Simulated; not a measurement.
# C2H5In: one molecule under many settings

How do the results and run time of C2H5In respond when the settings are drawn wide?

Computed with an electronic-structure code, Gaussian basis. Level: the settings change from run to run.

### 1 The geometry

The structure was relaxed beforehand with PBE0-D4 in a triple-zeta def2 set. In takes a core potential in def2 sets; no spin-orbit term is included.

8 atoms, charge 0, spin multiplicity 1.

Atoms are counted from 1 here; the program's logs count them from 0.

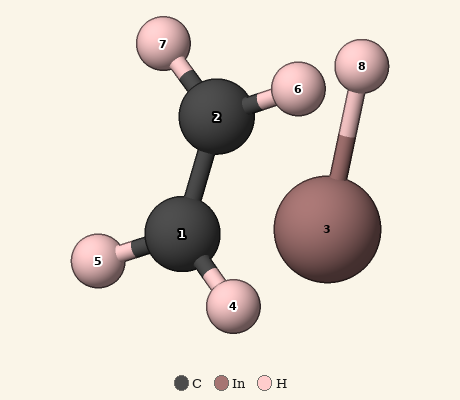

The structure; carbon dark grey, indium brown, hydrogen pink; atoms are numbered from 1 in the order of the file.

### 2 SPW92/def2-mTZVPP

Options: multiplicity 3, a grid of angular degree 23, the search for lower states set to light.

File in.yaml:

```yaml
crystal:
  periodic: [false, false, false]
  atoms:
    - {symbol: C, position_ang: [-0.752265, 0.295886, -0.658552]}
    - {symbol: C, position_ang: [0.435302, 0.696687, -0.187520]}
    - {symbol: In, position_ang: [-0.282190, -1.943454, 1.018755]}
    - {symbol: H, position_ang: [-1.683333, 0.593231, -0.187910]}
    - {symbol: H, position_ang: [-0.839699, -0.271589, -1.578952]}
    - {symbol: H, position_ang: [0.521888, 1.307539, 0.703179]}
    - {symbol: H, position_ang: [1.363964, 0.444252, -0.685356]}
    - {symbol: H, position_ang: [1.328432, -1.179551, 1.520656]}
basis:
  gaussian: {orbitals: def2-mTZVPP, final_grid: {core_spheres: 8, valence_spheres: 7, degree: 23}}
magnetization: {spin_polarized: true, initial_magnetization: 2}
hamiltonian: {xc: {name: SPW92}}
scf: {lower_state_search: light}
output: {forces: true}
```

The run is started by

```bash
$ dft run in.yaml --threads 2 --pin off --events-out ev --progress --plain --max-ram 4352MiB
```

What it wrote (excerpt; [...] marks lines left out):

```text
Functional definition: SPW92
  name "SPW92"
  cite "Dirac, Proc. Camb. Phil. Soc. 26, 376 (1930) doi:10.1017/S0305004100016108"
  cite "Slater, Phys. Rev. 81, 385 (1951) doi:10.1103/PhysRev.81.385"
  cite "Perdew & Wang, Phys. Rev. B 45, 13244 (1992) doi:10.1103/PhysRevB.45.13244"
[...]
1022 factors; their error is unknown
[...]
mean field -7297.04354180 eV, -268.1614040475 hartree, gradient 1.6e-5 eV, S^2 2.003285; 4 other end points of the search recorded, 0 dependent functions left out
[...]
reference -7297.04359011 eV, -268.1614058226 hartree; 20, 18 occupied and 79, 81 virtual orbitals, 1022 factors
Total energy: -7297.04359011 eV, -268.1614058226 hartree
Atom 0 at    -0.752265     0.295886    -0.658552 Å, force     0.430569     0.148204     0.168945 eV/Å
Atom 1 at     0.435302     0.696687    -0.187520 Å, force    -0.593815    -0.135179    -0.276061 eV/Å
Atom 2 at    -0.282190    -1.943454     1.018755 Å, force     0.604008     0.496234     0.057788 eV/Å
Atom 3 at    -1.683333     0.593231    -0.187910 Å, force    -0.307193     0.123357     0.251129 eV/Å
Atom 4 at    -0.839699    -0.271589    -1.578952 Å, force     0.048228    -0.241059    -0.334930 eV/Å
Atom 5 at     0.521888     1.307539     0.703179 Å, force    -0.044021     0.209334     0.387397 eV/Å
Atom 6 at     1.363964     0.444252    -0.685356 Å, force     0.332361    -0.176377    -0.233083 eV/Å
Atom 7 at     1.328432    -1.179551     1.520656 Å, force    -0.470136    -0.424514    -0.021185 eV/Å
Dipole moment:    -0.016408     0.294197    -0.192855 e Å
```

It took 2 s on 2 threads of Arm Neoverse V1, shared host.

Largest force 0.784 eV/Å, dipole 1.69 D, ⟨S²⟩ 2.003.

### 3 RPA/def2-mTZVPP

Set apart from the defaults: charge +1, multiplicity 2.

in.yaml, as its differences from that of step 2:

```diff
@@ -12,6 +12,6 @@
 basis:
-  gaussian: {orbitals: def2-mTZVPP, final_grid: {core_spheres: 8, valence_spheres: 7, degree: 23}}
-magnetization: {spin_polarized: true, initial_magnetization: 2}
-hamiltonian: {xc: {name: SPW92}}
-scf: {lower_state_search: light}
-output: {forces: true}
+  gaussian: {orbitals: def2-mTZVPP}
+total_charge: 1
+magnetization: {spin_polarized: true, initial_magnetization: 1}
+hamiltonian: {xc: {name: HF}}
+correlation: {method: rpa}
```

Launched as before.

What it wrote:

```text
Functional definition: HF
  name "HF"
  cite "Fock, Z. Phys. 61, 126 (1930) doi:10.1007/BF01340294"
  parent pbe
  exchange = exact_x
  correlation = 0
1028 factors; integrals over basis functions are off by at most 1.0e-3 eV
mean field evaluation 1: about -7270.7735 eV, gradient 3.8e1 eV
mean field evaluation 2: about -7270.8989 eV, gradient 3.8e1 eV
mean field evaluation 4: about -7281.0222 eV, gradient 4.3e0 eV
mean field evaluation 8: about -7281.5722 eV, gradient 5.3e-1 eV
mean field evaluation 16: about -7281.5914 eV, gradient 2.0e-6 eV
mean field evaluation 32: about -7281.5838 eV, gradient 2.4e-1 eV
mean field evaluation 64: about -7281.5863 eV, gradient 2.3e-1 eV
mean field -7281.59135185 eV, -267.5935465408 hartree, gradient 2.6e-6 eV, S^2 0.830897; 5 other end points of the search recorded, 0 dependent functions left out
6 core orbitals not correlated: weight in the atoms' cores, before any rotation towards them, 1.000 or more for the frozen orbitals, at most 0.000 for the correlated occupied ones
reference -7281.59135185 eV, -267.5935465408 hartree; 13, 12 occupied and 80, 81 virtual orbitals, 1028 factors
Total energy: -7294.02843440 eV, -268.0506008942 hartree
```

Run time: 3.8 s. Hardware: 2 threads of Arm Neoverse V1, shared host; peak memory 0.25 GiB.

⟨S²⟩ 0.831.

### 4 BLYP/x2c-TZVPPall

This run has multiplicity 3, atoms shaken by 0.15 Å, D3(BJ) with three-body dispersion.

File in.yaml:

```yaml
crystal:
  periodic: [false, false, false]
  atoms:
    - {symbol: C, position_ang: [-0.751682, 0.492075, -0.971444]}
    - {symbol: C, position_ang: [0.507569, 0.667627, -0.239856]}
    - {symbol: In, position_ang: [-0.058029, -1.896071, 0.916461]}
    - {symbol: H, position_ang: [-1.804031, 0.541302, -0.350862]}
    - {symbol: H, position_ang: [-0.771362, -0.063060, -1.395128]}
    - {symbol: H, position_ang: [0.602010, 1.283796, 0.628643]}
    - {symbol: H, position_ang: [1.373624, 0.466167, -0.524801]}
    - {symbol: H, position_ang: [1.406680, -1.236324, 1.323493]}
basis:
  gaussian: {orbitals: x2c-TZVPPall}
magnetization: {spin_polarized: true, initial_magnetization: 2}
hamiltonian: {xc: {name: BLYP}, dispersion: d3bjatm}
output: {forces: true}
```

The command is unchanged.

What it wrote (excerpt; [...] marks lines left out):

```text
Functional definition: BLYP
  name "BLYP"
  cite "Becke, Phys. Rev. A 38, 3098 (1988) doi:10.1103/PhysRevA.38.3098"
  cite "Lee, Yang & Parr, Phys. Rev. B 37, 785 (1988) doi:10.1103/PhysRevB.37.785"
[...]
1208 factors; their error is unknown
[...]
mean field -162181.75505686 eV, -5960.0695675976 hartree, gradient 1.1e-5 eV, S^2 2.003480; 5 other end points of the search recorded, 0 dependent functions left out
[...]
reference -162181.75539252 eV, -5960.0695799330 hartree; 34, 32 occupied and 158, 160 virtual orbitals, 1208 factors
Total energy: -162182.13169794 eV, -5960.0834089023 hartree
Relativity: scalar
Atom 0 at    -0.751682     0.492075    -0.971444 Å, force     2.319052    35.211612    33.261041 eV/Å
Atom 1 at     0.507569     0.667627    -0.239856 Å, force   -10.381499     2.594615     0.814143 eV/Å
Atom 2 at    -0.058029    -1.896071     0.916461 Å, force    -1.296681    -0.442223    -0.181112 eV/Å
Atom 3 at    -1.804031     0.541302    -0.350862 Å, force     2.555032     0.757477    -1.473820 eV/Å
Atom 4 at    -0.771362    -0.063060    -1.395128 Å, force    -1.227182   -36.402627   -30.094639 eV/Å
Atom 5 at     0.602010     1.283796     0.628643 Å, force    -0.676004     0.546391     0.672560 eV/Å
Atom 6 at     1.373624     0.466167    -0.524801 Å, force     7.233857    -2.471122    -3.362343 eV/Å
Atom 7 at     1.406680    -1.236324     1.323493 Å, force     1.473425     0.205879     0.364170 eV/Å
Dipole moment:     0.008962     0.053070    -0.038318 e Å
```

Run time: 18 s. Hardware: 2 threads of Arm Neoverse V1, shared host; peak memory 0.51 GiB.

Largest force 48.493 eV/Å, dipole 0.32 D, ⟨S²⟩ 2.003.

### 5 BLYP/def2-SVPD

This run has density fitting with def2-universal-jkfit, a grid of angular degree 11, D4 dispersion.

File in.yaml:

```yaml
crystal:
  periodic: [false, false, false]
  atoms:
    - {symbol: C, position_ang: [-0.752265, 0.295886, -0.658552]}
    - {symbol: C, position_ang: [0.435302, 0.696687, -0.187520]}
    - {symbol: In, position_ang: [-0.282190, -1.943454, 1.018755]}
    - {symbol: H, position_ang: [-1.683333, 0.593231, -0.187910]}
    - {symbol: H, position_ang: [-0.839699, -0.271589, -1.578952]}
    - {symbol: H, position_ang: [0.521888, 1.307539, 0.703179]}
    - {symbol: H, position_ang: [1.363964, 0.444252, -0.685356]}
    - {symbol: H, position_ang: [1.328432, -1.179551, 1.520656]}
basis:
  gaussian: {orbitals: def2-SVPD, fitting: {mean_field: def2-universal-jkfit}, final_grid: {core_spheres: 5, valence_spheres: 4, degree: 11}}
hamiltonian: {xc: {name: BLYP}, dispersion: d4}
```

The command is unchanged.

What it wrote:

```text
Functional definition: BLYP
  name "BLYP"
  cite "Becke, Phys. Rev. A 38, 3098 (1988) doi:10.1103/PhysRevA.38.3098"
  cite "Lee, Yang & Parr, Phys. Rev. B 37, 785 (1988) doi:10.1103/PhysRevB.37.785"
  parameter beta = 0.0042
  parameter a = 0.04918
  parameter b = 0.132
  parameter c = 0.2533
  parameter d = 0.349
  exchange = b88_x(beta = beta)
  correlation = lyp_c(a = a, b = b, c = c, d = d)
458 factors; integrals over basis functions are off by at most 4.2e-1 eV
mean field evaluation 1: about -7304.0916 eV, gradient 8.2e1 eV
mean field evaluation 2: about -7038.7490 eV, gradient 1.9e2 eV
mean field evaluation 4: about -7321.0172 eV, gradient 2.5e1 eV
mean field evaluation 8: about -7324.2857 eV, gradient 6.8e-1 eV
mean field evaluation 16: about -7324.3518 eV, gradient 1.9e-3 eV
mean field -7324.35180856 eV, -269.1649643407 hartree, gradient 1.8e-5 eV, S^2 0.000000; 0 other end points of the search recorded, 0 dependent functions left out
reference -7324.35204606 eV, -269.1649730686 hartree; 19, 19 occupied and 93, 93 virtual orbitals, 458 factors
Total energy: -7324.72372252 eV, -269.1786319267 hartree
```

Run time: 0.8 s. Hardware: 2 threads of Arm Neoverse V1, shared host.

### 6 SVWN5/def2-TZVPD

Set apart from the defaults: coordinates scaled by 1.12, high accuracy.

File in.yaml:

```yaml
crystal:
  periodic: [false, false, false]
  atoms:
    - {symbol: C, position_ang: [-0.842536, 0.331392, -0.737578]}
    - {symbol: C, position_ang: [0.487538, 0.780289, -0.210022]}
    - {symbol: In, position_ang: [-0.316053, -2.176669, 1.141005]}
    - {symbol: H, position_ang: [-1.885333, 0.664419, -0.210459]}
    - {symbol: H, position_ang: [-0.940463, -0.304180, -1.768426]}
    - {symbol: H, position_ang: [0.584515, 1.464444, 0.787560]}
    - {symbol: H, position_ang: [1.527640, 0.497562, -0.767599]}
    - {symbol: H, position_ang: [1.487844, -1.321097, 1.703135]}
basis:
  gaussian: {orbitals: def2-TZVPD}
hamiltonian: {xc: {name: SVWN5}}
accuracy: high
output: {forces: true}
```

Launched as before.

What it wrote (excerpt; [...] marks lines left out):

```text
Functional definition: SVWN5
  name "SVWN5"
  cite "Dirac, Proc. Camb. Phil. Soc. 26, 376 (1930) doi:10.1017/S0305004100016108"
  cite "Slater, Phys. Rev. 81, 385 (1951) doi:10.1103/PhysRev.81.385"
  cite "Vosko, Wilk & Nusair, Can. J. Phys. 58, 1200 (1980) doi:10.1139/p80-159"
[...]
3161 factors; integrals over basis functions are off by at most 3.5e-9 eV
[...]
mean field -7298.13476915 eV, -268.2015059127 hartree, gradient 2.0e-8 eV, S^2 0.000000; 0 other end points of the search recorded, 0 dependent functions left out
[...]
reference -7298.13477393 eV, -268.2015060885 hartree; 19, 19 occupied and 156, 156 virtual orbitals, 3161 factors
Total energy: -7298.13477393 eV, -268.2015060885 hartree
Atom 0 at    -0.842536     0.331392    -0.737578 Å, force     2.535251     0.794723     1.043377 eV/Å
Atom 1 at     0.487538     0.780289    -0.210022 Å, force    -2.525761    -1.016186    -0.900050 eV/Å
Atom 2 at    -0.316053    -2.176669     1.141005 Å, force     0.913838     0.933435    -0.026089 eV/Å
Atom 3 at    -1.885333     0.664419    -0.210459 Å, force     2.574882    -0.761339    -1.172614 eV/Å
Atom 4 at    -0.940463    -0.304180    -1.768426 Å, force     0.357139     1.512050     2.484125 eV/Å
Atom 5 at     0.584515     1.464444     0.787560 Å, force    -0.348197    -1.689395    -2.378551 eV/Å
Atom 6 at     1.527640     0.497562    -0.767599 Å, force    -2.572810     0.591338     1.289786 eV/Å
Atom 7 at     1.487844    -1.321097     1.703135 Å, force    -0.934342    -0.364626    -0.339984 eV/Å
Dipole moment:    -0.266018    -0.022703    -0.147225 e Å
```

Run time: 13 s. Hardware: 2 threads of Arm Neoverse V1, shared host; peak memory 0.73 GiB.

Largest force 2.938 eV/Å, dipole 1.46 D.

### 7 PBE-QIDH/def2-TZVPD

Set apart from the defaults: a grid of angular degree 11.

File in.yaml:

```yaml
crystal:
  periodic: [false, false, false]
  atoms:
    - {symbol: C, position_ang: [-0.752265, 0.295886, -0.658552]}
    - {symbol: C, position_ang: [0.435302, 0.696687, -0.187520]}
    - {symbol: In, position_ang: [-0.282190, -1.943454, 1.018755]}
    - {symbol: H, position_ang: [-1.683333, 0.593231, -0.187910]}
    - {symbol: H, position_ang: [-0.839699, -0.271589, -1.578952]}
    - {symbol: H, position_ang: [0.521888, 1.307539, 0.703179]}
    - {symbol: H, position_ang: [1.363964, 0.444252, -0.685356]}
    - {symbol: H, position_ang: [1.328432, -1.179551, 1.520656]}
basis:
  gaussian: {orbitals: def2-TZVPD, final_grid: {core_spheres: 5, valence_spheres: 4, degree: 11}}
hamiltonian: {xc: {name: PBE-QIDH}}
```

The command is unchanged.

What it wrote (excerpt; [...] marks lines left out):

```text
Functional definition: PBE-QIDH
  name "PBE-QIDH"
  cite "Brémond, Sancho-García, Pérez-Jiménez & Adamo, J. Chem. Phys. 141, 031101 (2014) doi:10.1063/1.4890314"
  cite "Perdew, Burke & Ernzerhof, Phys. Rev. Lett. 77, 3865 (1996) doi:10.1103/PhysRevLett.77.3865"
[...]
1357 factors; integrals over basis functions are off by at most 7.5e-4 eV
[...]
mean field -7313.81451069 eV, -268.7777257864 hartree, gradient 7.2e-6 eV, S^2 0.000000; 0 other end points of the search recorded, 0 dependent functions left out
6 core orbitals not correlated: weight in the atoms' cores, before any rotation towards them, 1.000 or more for the frozen orbitals, at most 0.000 for the correlated occupied ones
reference -7313.81452132 eV, -268.7777261770 hartree; 13, 13 occupied and 156, 156 virtual orbitals, 1357 factors
second order -18.80694577 eV of doubles, -0.00000000 eV of singles
Total energy: -7320.08350325 eV, -269.0081070135 hartree
```

It took 4.8 s on 2 threads of Arm Neoverse V1, shared host; peak memory 0.41 GiB.

### 8 revPBE0/ANO-RCC-VTZP

This run has D4 dispersion.

in.yaml, as its differences from that of step 7:

```diff
@@ -12,3 +12,3 @@
 basis:
-  gaussian: {orbitals: def2-TZVPD, final_grid: {core_spheres: 5, valence_spheres: 4, degree: 11}}
-hamiltonian: {xc: {name: PBE-QIDH}}
+  gaussian: {orbitals: ANO-RCC-VTZP}
+hamiltonian: {xc: {name: revPBE0}, dispersion: d4}
```

Launched as before.

What it wrote (excerpt; [...] marks lines left out):

```text
Functional definition: revPBE0
  name "revPBE0"
  cite "Zhang & Yang, Phys. Rev. Lett. 80, 890 (1998) doi:10.1103/PhysRevLett.80.890"
  cite "Adamo & Barone, J. Chem. Phys. 110, 6158 (1999) doi:10.1063/1.478522"
  cite "Perdew, Burke & Ernzerhof, Phys. Rev. Lett. 77, 3865 (1996) doi:10.1103/PhysRevLett.77.3865"
[...]
1504 factors; their error is unknown
[...]
mean field -162179.11877869 eV, -5959.9726861620 hartree, gradient 3.1e-5 eV, S^2 0.000000; 0 other end points of the search recorded, 0 dependent functions left out
reference -162179.11885254 eV, -5959.9726888758 hartree; 33, 33 occupied and 165, 165 virtual orbitals, 1504 factors
Total energy: -162179.51917235 eV, -5959.9874003575 hartree
Relativity: scalar
```

It took 8 s on 2 threads of Arm Neoverse V1, shared host; peak memory 0.52 GiB.

### 9 r2SCAN/def2-mTZVPP

This run has atoms shaken by 0.03 Å, D3(BJ) with three-body dispersion, high accuracy.

File in.yaml:

```yaml
crystal:
  periodic: [false, false, false]
  atoms:
    - {symbol: C, position_ang: [-0.743237, 0.256776, -0.636877]}
    - {symbol: C, position_ang: [0.394859, 0.669847, -0.239709]}
    - {symbol: In, position_ang: [-0.253848, -1.908921, 1.047866]}
    - {symbol: H, position_ang: [-1.641143, 0.599665, -0.163400]}
    - {symbol: H, position_ang: [-0.874677, -0.283205, -1.543109]}
    - {symbol: H, position_ang: [0.519961, 1.295206, 0.676527]}
    - {symbol: H, position_ang: [1.355039, 0.416471, -0.632290]}
    - {symbol: H, position_ang: [1.296824, -1.174606, 1.512477]}
basis:
  gaussian: {orbitals: def2-mTZVPP}
hamiltonian: {xc: {name: r2SCAN}, dispersion: d3bjatm}
accuracy: high
```

Same command.

What it wrote:

```text
Functional definition: r2SCAN
  name "r2SCAN"
  cite "Furness, Kaplan, Ning, Perdew & Sun, J. Phys. Chem. Lett. 11, 8208 (2020) doi:10.1021/acs.jpclett.0c02405"
  cite "Furness, Kaplan, Ning, Perdew & Sun, J. Phys. Chem. Lett. 11, 9248 (2020) doi:10.1021/acs.jpclett.0c03077"
  parent r2scan
  parameter k0 = 0.174
  parameter k1 = 0.065
  parameter a1 = 4.9479
  exchange = r2scan_x(k0 = k0, k1 = k1, a1 = a1)
  correlation = r2scan_c
2279 factors; integrals over basis functions are off by at most 3.6e-9 eV
mean field evaluation 1: about -7310.5547 eV, gradient 8.3e1 eV
mean field evaluation 2: about -7156.5032 eV, gradient 1.7e2 eV
mean field evaluation 4: about -7328.1989 eV, gradient 1.6e1 eV
mean field evaluation 8: about -7329.0678 eV, gradient 2.3e-1 eV
mean field evaluation 16: about -7329.0714 eV, gradient 2.3e-5 eV
mean field -7329.07142907 eV, -269.3384071952 hartree, gradient 5.7e-8 eV, S^2 0.000000; 0 other end points of the search recorded, 0 dependent functions left out
reference -7329.07143031 eV, -269.3384072410 hartree; 19, 19 occupied and 80, 80 virtual orbitals, 2279 factors
Total energy: -7329.11382071 eV, -269.3399650592 hartree
```

Run time: 9 s. Hardware: 2 threads of Arm Neoverse V1, shared host; peak memory 0.34 GiB.

### 10 PBE/STO-3G

This run has D3(BJ) dispersion, high accuracy.

File in.yaml:

```yaml
crystal:
  periodic: [false, false, false]
  atoms:
    - {symbol: C, position_ang: [-0.752265, 0.295886, -0.658552]}
    - {symbol: C, position_ang: [0.435302, 0.696687, -0.187520]}
    - {symbol: In, position_ang: [-0.282190, -1.943454, 1.018755]}
    - {symbol: H, position_ang: [-1.683333, 0.593231, -0.187910]}
    - {symbol: H, position_ang: [-0.839699, -0.271589, -1.578952]}
    - {symbol: H, position_ang: [0.521888, 1.307539, 0.703179]}
    - {symbol: H, position_ang: [1.363964, 0.444252, -0.685356]}
    - {symbol: H, position_ang: [1.328432, -1.179551, 1.520656]}
basis:
  gaussian: {orbitals: STO-3G}
hamiltonian: {xc: {name: PBE}, dispersion: d3bj}
accuracy: high
```

Same command.

What it wrote:

```text
Functional definition: PBE
  name "PBE"
  cite "Perdew, Burke & Ernzerhof, Phys. Rev. Lett. 77, 3865 (1996) doi:10.1103/PhysRevLett.77.3865"
  parent pbe
  parameter kappa = 0.804
  parameter beta = 0.06672455060314922
  exchange = pbe_x(kappa = kappa, mu = beta*pi^2/3)
  correlation = pbe_c(beta = beta)
800 factors; integrals over basis functions are off by at most 4.3e-9 eV
mean field evaluation 1: about -156798.9509 eV, gradient 1.0e1 eV
mean field evaluation 2: about -156798.8973 eV, gradient 1.1e1 eV
mean field evaluation 4: about -156799.5525 eV, gradient 9.4e-1 eV
mean field evaluation 8: about -156799.4543 eV, gradient 1.3e-2 eV
mean field evaluation 16: about -156799.4543 eV, gradient 5.3e-7 eV
mean field -156799.45426506 eV, -5762.2736617536 hartree, gradient 1.5e-8 eV, S^2 0.000000; 0 other end points of the search recorded, 0 dependent functions left out
reference -156799.45426746 eV, -5762.2736618417 hartree; 33, 33 occupied and 9, 9 virtual orbitals, 800 factors
Total energy: -156799.61807311 eV, -5762.2796815884 hartree
```

Wall time 2 s (2 threads of Arm Neoverse V1, shared host).

### 11 All runs side by side

| level | charge | multiplicity | geometry | functions | energy (eV) | time |
| --- | --- | --- | --- | --- | --- | --- |
| SPW92/def2-mTZVPP | 0 | 3 | relaxed | 99 | -7297.044 | 2 s |
| RPA/def2-mTZVPP | 1 | 2 | relaxed | 99 | -7294.028 | 3.8 s |
| BLYP/x2c-TZVPPall | 0 | 3 | shaken | 192 | -162182.132 | 18 s |
| BLYP/def2-SVPD | 0 | 1 | relaxed | 112 | -7324.724 | 0.8 s |
| SVWN5/def2-TZVPD | 0 | 1 | scaled | 175 | -7298.135 | 13 s |
| PBE-QIDH/def2-TZVPD | 0 | 1 | relaxed | 175 | -7320.084 | 4.8 s |
| revPBE0/ANO-RCC-VTZP | 0 | 1 | relaxed | 198 | -162179.519 | 8 s |
| r2SCAN/def2-mTZVPP | 0 | 1 | shaken | 99 | -7329.114 | 9 s |
| PBE/STO-3G | 0 | 1 | relaxed | 42 | -156799.618 | 2 s |

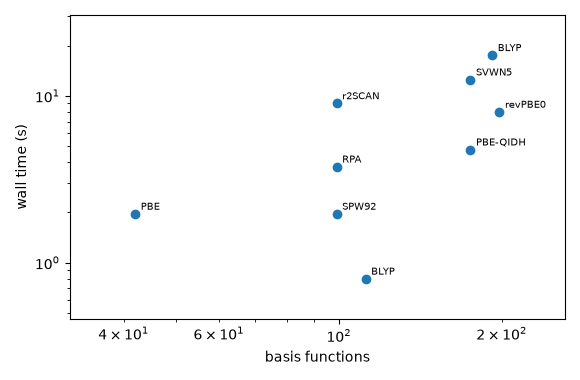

Wall time against the number of basis functions (shared host).

### 12 What came out

| quantity | value |
| --- | --- |
| runs | 9 |
| quickest | BLYP/def2-SVPD, 0.8 s |
| slowest | BLYP/x2c-TZVPPall, 18 s |
| spread of total energies, same state and geometry | 154859.4 eV |

BLYP/x2c-TZVPPall took 22 times as long as BLYP/def2-SVPD. The jobs differ in tasks and options as well as level. The totals spread over 154859 eV; they can't be compared across methods or bases. Some of these runs are scalar-relativistic and others not, which shifts the totals of all-electron atoms past neon by eV; core potentials, where a basis has them, take the core out of the total altogether.
